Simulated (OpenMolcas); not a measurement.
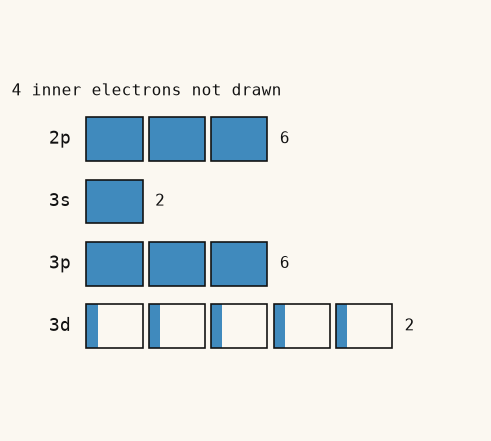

Fig. 1: The outer shells of the leading configuration of the lowest level: a box for each of the 2l + 1 orbitals, shaded by the share of the shell that is filled, with the electron count at the right.

**Run report: Cr⁴⁺, multiconfigurational calculation**

Cr⁴⁺, among 6 point charges of −2 e at 1.8 Å, trigonal antiprism (D3d), axial distortion 0.87, whose field is part of the energies. Computed at this level: state-averaged SS-CASPT2, IPEA shift 0.25, imaginary shift 0.1 hartree, closed shells 3s 3p correlated, active space 2 electrons in the shell 3d, basis ANO-RCC-VDZP, DKH2 scalar Hamiltonian, spin-orbit coupling by RASSI with atomic mean-field integrals (OpenMolcas).

Summary:

| quantity | value |
| --- | --- |
| outcome | converged |
| energy of the lowest spin-free term | −1060.36446 hartree |
| energy of the lowest spin-orbit level | −1060.36492 hartree |
| CASPT2 correlation energy | −0.2296 hartree |
| largest spread among components of a term | 84.7 cm⁻¹ |
| lowest reference weight | 0.955 |
| hardware | 1 thread of Arm Neoverse V1, 24 GiB of memory available, shared host |
| wall time | 1.7 s |

Remarks:

The components of ³E, which symmetry makes degenerate, are split by 85 cm⁻¹ in CASPT2, and those of 2 more by over 50 cm⁻¹. This is an artefact; the levels of such states rest on averages and are uncertain by about as much. Limits: point charges lack covalency, field too small at true ligand charges.

Input file:
```
&GATEWAY
Coord
1

Cr 0.0 0.0 0.0
Basis=ANO-RCC-VDZP
Group=XYZ
NoMove
AngMom=0.0 0.0 0.0
AMFI
XField
3 Angstrom 0
0.000000 1.329643 1.213281 -2.000000
1.151504 -0.664821 1.213281 -2.000000
1.151504 0.664821 -1.213281 -2.000000
&SEWARD
&RASSCF
FileOrb=start.orb
Symmetry=1
Spin=3
nActEl=2 0 0
Inactive=3 6
Ras2=5 0
CIRoot=10 10 1
SDav=10
CIMx=300
Iter=120 100
PrWF=0.3
OrbListing=Nothing
MaxOrb=0
>>> COPY $Project.JobIph JOB001
&RASSCF
FileOrb=start.orb
Symmetry=1
Spin=1
nActEl=2 0 0
Inactive=3 6
Ras2=5 0
CIRoot=15 15 1
SDav=15
CIMx=300
Iter=120 100
PrWF=0.3
OrbListing=Nothing
MaxOrb=0
>>> COPY $Project.JobIph JOB002
&RASSI
NrOfJobIphs=2 10 15
1 2 3 4 5 6 7 8 9 10
1 2 3 4 5 6 7 8 9 10 11 12 13 14 15
IphNames
JOB001
JOB002
EJob
SpinOrbit
DIPRint=1.0
SOCoupling=1000.0
Subsets=2
Property=9
'ANGMOM' 1 'ANGMOM' 2 'ANGMOM' 3 'MLTPL  1' 1 'MLTPL  1' 2 'MLTPL  1' 3
'AMFI' 1 'AMFI' 2 'AMFI' 3
SOProperty=3
'ANGMOM' 1 'ANGMOM' 2 'ANGMOM' 3
>>> COPY JOB001 $Project.JobIph
&CASPT2
Multistate=10 1 2 3 4 5 6 7 8 9 10
NoMult
Frozen=2 3
IPEA=0.25
Imaginary=0.1
MaxIter=60
WThr=0.0 0.3 0.05
PrWF=0.5
NoMix
>>> COPY JOB002 $Project.JobIph
&CASPT2
Multistate=15 1 2 3 4 5 6 7 8 9 10 11 12 13 14 15
NoMult
Frozen=2 3
IPEA=0.25
Imaginary=0.1
MaxIter=60
WThr=0.0 0.3 0.05
PrWF=0.5
NoMix
```

The file start.orb holds starting orbitals from an earlier step. A driver script formed the levels outside the program, from RASSI's spin-orbit matrix and the CASPT2 energies (for multi-state variants, the effective Hamiltonian), averaged over the components of each term or state. The log and the time are those of the CASPT2 step.

Command:
```bash
OMP_NUM_THREADS=1 MOLCAS_MEM=1689 MOLCAS_PROJECT=a pymolcas a.inp > a.log  # once for each step of the input, in one work folder
```

Output (extracts):
```
--- CASPT2 ---
Orbital specifications:
      -----------------------

      Symmetry species                           1   2
                                                ag  au
      Frozen orbitals                            2   3
      Inactive orbitals                          1   3
      Active orbitals                            5   0
      Secondary orbitals                         7  13
      Deleted orbitals                           0   0
      Number of basis functions                 15  19
Type of calculation                        SS-CASPT2
      Fock operator                              state-specific
      IPEA shift                                 0.25
      Real shift                                 0.00
      Imaginary shift                            0.10
      The input orbitals will be transformed to quasi-canonical
Reference energy:       -1060.1348666555
      E2 (Non-variational):      -0.2295326829
      Shift correction:          -0.0000631762
      E2 (Variational):          -0.2295958591
      Total energy:           -1060.3644625146
      Residual norm:              0.0000001280
      Reference weight:           0.96469
      Contributions to the CASPT2 correlation energy
      Active & Virtual Only:         -0.0038533029
      One Inactive Excited:          -0.0772851729
      Two Inactive Excited:          -0.1483942072
Reference energy:       -1060.1297455240
      E2 (Non-variational):      -0.2286786158
      Shift correction:          -0.0000638285
      E2 (Variational):          -0.2287424443
      Total energy:           -1060.3584879683
      Residual norm:              0.0000002036
      Reference weight:           0.96479
      Contributions to the CASPT2 correlation energy
      Active & Virtual Only:         -0.0035351018
      One Inactive Excited:          -0.0771736494
      Two Inactive Excited:          -0.1479698646
::    CASPT2 Root  1     Total energy:  -1060.36446251
::    CASPT2 Root  2     Total energy:  -1060.35848797
::    CASPT2 Root  3     Total energy:  -1060.35886013
::    CASPT2 Root  4     Total energy:  -1060.34941600
::    CASPT2 Root  5     Total energy:  -1060.33973918
::    CASPT2 Root  6     Total energy:  -1060.33960130
::    CASPT2 Root  7     Total energy:  -1060.32282388
::    CASPT2 Root  8     Total energy:  -1060.27937267
::    CASPT2 Root  9     Total energy:  -1060.25550395
::    CASPT2 Root 10     Total energy:  -1060.25511821
--- CASPT2 ---
Orbital specifications:
      -----------------------

      Symmetry species                           1   2
                                                ag  au
      Frozen orbitals                            2   3
      Inactive orbitals                          1   3
      Active orbitals                            5   0
      Secondary orbitals                         7  13
      Deleted orbitals                           0   0
      Number of basis functions                 15  19
Type of calculation                        SS-CASPT2
      Fock operator                              state-specific
      IPEA shift                                 0.25
      Real shift                                 0.00
      Imaginary shift                            0.10
      The input orbitals will be transformed to quasi-canonical
Reference energy:       -1060.0613200502
      E2 (Non-variational):      -0.2440160371
      Shift correction:          -0.0000778173
      E2 (Variational):          -0.2440938544
      Total energy:           -1060.3054139046
      Residual norm:              0.0000005306
      Reference weight:           0.96067
      Contributions to the CASPT2 correlation energy
      Active & Virtual Only:         -0.0090805414
      One Inactive Excited:          -0.0771873490
      Two Inactive Excited:          -0.1577481468
Reference energy:       -1060.0597569030
      E2 (Non-variational):      -0.2395204922
      Shift correction:          -0.0000705384
      E2 (Variational):          -0.2395910306
      Total energy:           -1060.2993479336
      Residual norm:              0.0000001126
      Reference weight:           0.96227
      Contributions to the CASPT2 correlation energy
      Active & Virtual Only:         -0.0068311963
      One Inactive Excited:          -0.0803805082
      Two Inactive Excited:          -0.1523087877
::    CASPT2 Root  1     Total energy:  -1060.30541390
::    CASPT2 Root  2     Total energy:  -1060.29934793
::    CASPT2 Root  3     Total energy:  -1060.29949109
::    CASPT2 Root  4     Total energy:  -1060.29071834
::    CASPT2 Root  5     Total energy:  -1060.29065054
::    CASPT2 Root  6     Total energy:  -1060.27001554
::    CASPT2 Root  7     Total energy:  -1060.26975365
::    CASPT2 Root  8     Total energy:  -1060.24847830
::    CASPT2 Root  9     Total energy:  -1060.24547655
::    CASPT2 Root 10     Total energy:  -1060.21838483
::    CASPT2 Root 11     Total energy:  -1060.21503081
::    CASPT2 Root 12     Total energy:  -1060.21515980
::    CASPT2 Root 13     Total energy:  -1060.21049290
::    CASPT2 Root 14     Total energy:  -1060.21065536
::    CASPT2 Root 15     Total energy:  -1060.09425966
```

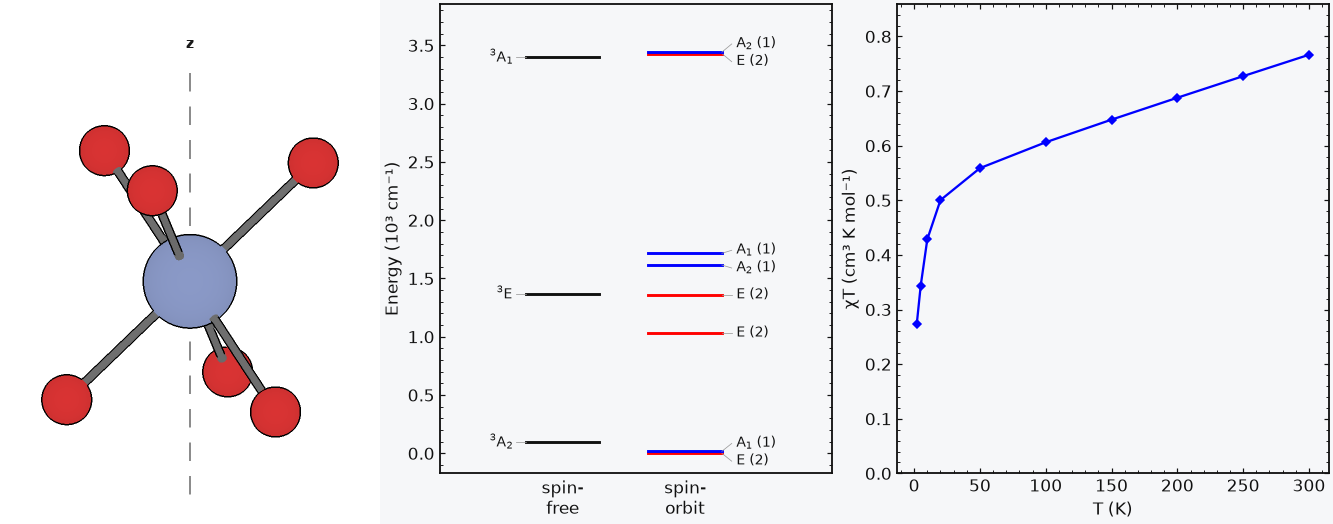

Fig. 2: Cr⁴⁺ (3d²) among 6 point charges of −2 e at 1.8 Å, arranged as: trigonal antiprism (D3d), axial distortion 0.87, with its levels and susceptibility. Labels give the representation in O, Td, D4 or D3 as the site allows (double group for half-integer spin) where it could be assigned and, in brackets, the degeneracy; spin-free states, where drawn, share the zero of the spin-orbit levels. Powder susceptibility by Van Vleck's formula. The ground level is E, doubly degenerate, 100 % from states of spin multiplicity 3. Its principal g values are 0.00, 0.00 and 2.69, easy-axis. The next level lies at 17 cm⁻¹ (A₁). The lowest spin-free state is ³A₂, from the free-ion F term; of the same spin there follow at 1,270 cm⁻¹ (³E) and 3,300 cm⁻¹ (³A₁) above it. χT is 0.274 cm³ K mol⁻¹ at 2 K and 0.766 at 300 K, an effective moment of 2.48 μB.
